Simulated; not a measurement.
## Run report: Al₂Cu₆Cl, single-point calculation (part 1 of 3)

System: Al₂Cu₆Cl (slab, 9 atoms in the cell).
Method: DFT PBE+D3(BJ), scalar-relativistic, plane waves, PAW, PAW set soft_1, no spin polarisation.

The structure derives from a Materials Project entry. Figures and captions count atoms from 1; the log counts them from 0 in places.

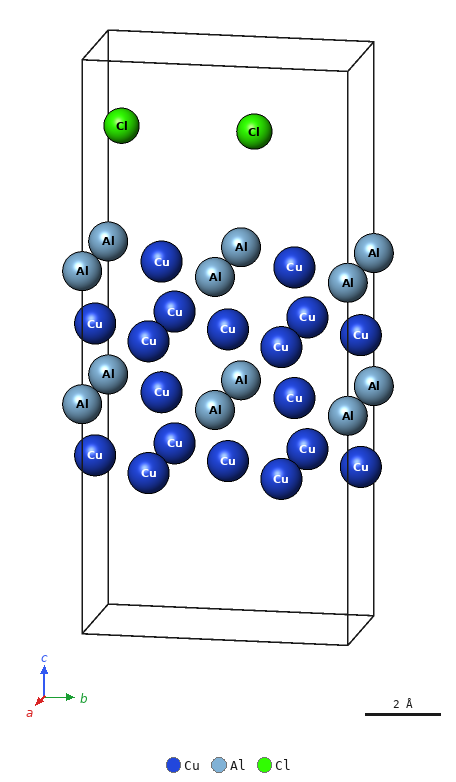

The structure (ball-and-stick view of the 1 × 2 repeat of the cell, with the vacuum cut short, seen slightly off an axis). An atom can appear more than once, as a periodic image.

### Input
```yaml
crystal:
  lattice:
    - [3.6239330457, 0.0, 0.0]
    - [0.0, 3.6239330457, 0.0]
    - [0.0, 0.0, 22.7658963889]
  atoms:
    - { symbol: Cu, position: [0.5, 0.0, 0.1757014058] }
    - { symbol: Cu, position: [0.0, 0.5, 0.1757014058] }
    - { symbol: Al, position: [0.0, 0.0, 0.2552926722] }
    - { symbol: Cu, position: [0.5, 0.5, 0.2552926722] }
    - { symbol: Cu, position: [0.5, 0.0, 0.3346731855] }
    - { symbol: Cu, position: [0.0, 0.5, 0.3346731855] }
    - { symbol: Al, position: [0.0, 0.0, 0.4157928257] }
    - { symbol: Cu, position: [0.5, 0.5, 0.4129186431] }
    - { symbol: Cl, position: [0.125, 0.125, 0.5607464855] }
basis:
  ecutwfc: 420
kpoints:
  mp_grid: { grid: [7, 7, 1] }
hamiltonian:
  xc: pbe
  pseudopotentials: { kind: paw, paw: { folder: soft_1 } }
  dispersion: d3bj
scf:
  occupations: { method: gaussian, width: 0.1 }
output:
  forces: true
  eigenvalues: true
efield:
  axis: 3
  dipole_correction: true
  ramp_width: 0.04
```

Machine: 1 thread of Arm Neoverse V2, 24 GiB of memory available, shared host.

Command:
```bash
dft run input.yaml --threads 1 --pin off --max-ram 3072MiB --backend cpu --events-out ev --progress --plain --runs-dir out
```

### Log
```
Engine: dft, aarch64-unknown-linux-gnu
Pseudopotentials: kind: paw
Pseudopotential: Cu, paw, valence charge 19, recommended cutoff 420 eV (normal), [file]
Pseudopotential: Al, paw, valence charge 3, recommended cutoff 420 eV (normal), [file]
Pseudopotential: Cl, paw, valence charge 7, recommended cutoff 420 eV (normal), [file]
Functional definition: PBE
  parameter kappa = 0.804
  parameter beta = 0.06672455060314922
  exchange = pbe_x(kappa = kappa, mu = beta*pi^2/3)
  correlation = pbe_c(beta = beta)
Crystal: 9 atoms, lattice volume = 298.982 Å³
Basis set: ecut = 420 eV, 5805 PW (Γ), exchange–correlation on 50×50×320 points (8 copies of the dense FFT grid, shifted against one another)
Bands: 77, of which v1, the nominal top of the filled ones, is band 64 counted from 1 (63 counted from 0)
Symmetry: 2 space group operations
Space group: Cm (ITA 8), of the structure as read, at distance tolerance 6.7e-5 Å
k-points: 16 of 49 (time reversal used)
Non-local potential: Cu, projectors of the file, l = 0: 3, l = 1: 2, l = 2: 3, l = 3: 1
Non-local potential: Al, projectors of the file, l = 0: 2, l = 1: 2, l = 2: 1
Non-local potential: Cl, projectors of the file, l = 0: 2, l = 1: 2, l = 2: 1
PAW form: soft (Blöchl's): semilocal exchange-correlation on the pseudo side does not see the compensation charge
PAW one-centre angular grid: Cu, 590 points (default); XC on 64 Gauss nodes
PAW one-centre angular grid: Al, 110 points (default); XC on 64 Gauss nodes
PAW one-centre angular grid: Cl, 110 points (default); XC on 64 Gauss nodes
Initial wavefunctions: pseudopotential atomic-orbital guess
Functional: x = pbe(κ = 0.804, μ = 0.2195149727645171), c = pbe(β = 0.06672455060314922)
```
